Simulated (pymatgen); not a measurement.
# CsFe₂Se₃: powder lines of still and of vibrating atoms

CsFe₂Se₃, orthorhombic, space group Cmcm (No. 63), a = 9.629 Å, b = 12.278 Å and c = 6.086 Å (computed by DFT). The lines were computed for Cu Kα radiation (1.5418 Å) by kinematic theory, once with the atoms at rest and then with B factors that average 1.42 Å², 2.85 Å² and 5.69 Å². Each pattern is scaled to its strongest line; the right panel compares each line with its height for atoms at rest, relative to the line at the lowest angle.

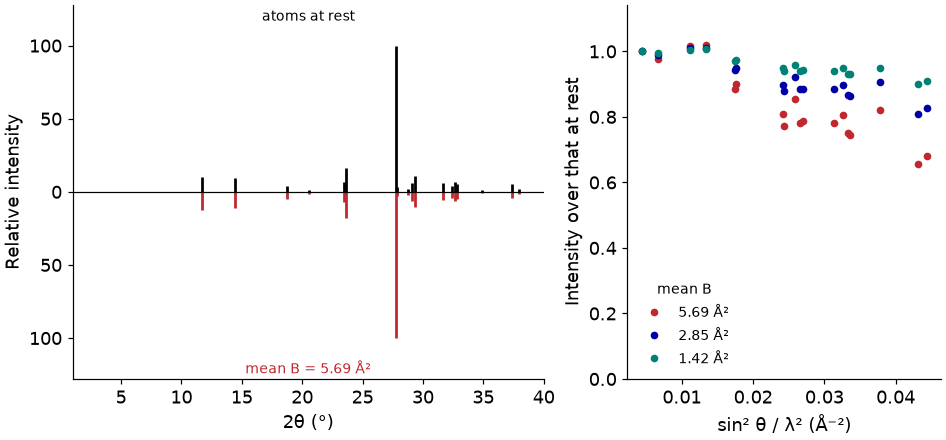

Thermal motion leaves every line where it is and weakens it by exp(−2B sin² θ/λ²), the more the higher the angle. (222) at 37.93°, the line at the highest angle that all runs share, keeps 68 % of its intensity when B averages 5.69 Å², measured against (110) at 11.68°. The formula with that mean B gives 63 %. The difference comes from the atoms' unlike B factors, which weigh differently in each line. Whether CsFe₂Se₃ takes this structure at room conditions isn't tested here.

Run times and hardware (pymatgen, X-ray powder pattern, CsFe2Se3): 4 runs, 0.95 to 0.98 s each, on 1 thread of Intel Xeon 6975P-C (Granite Rapids), shared host.
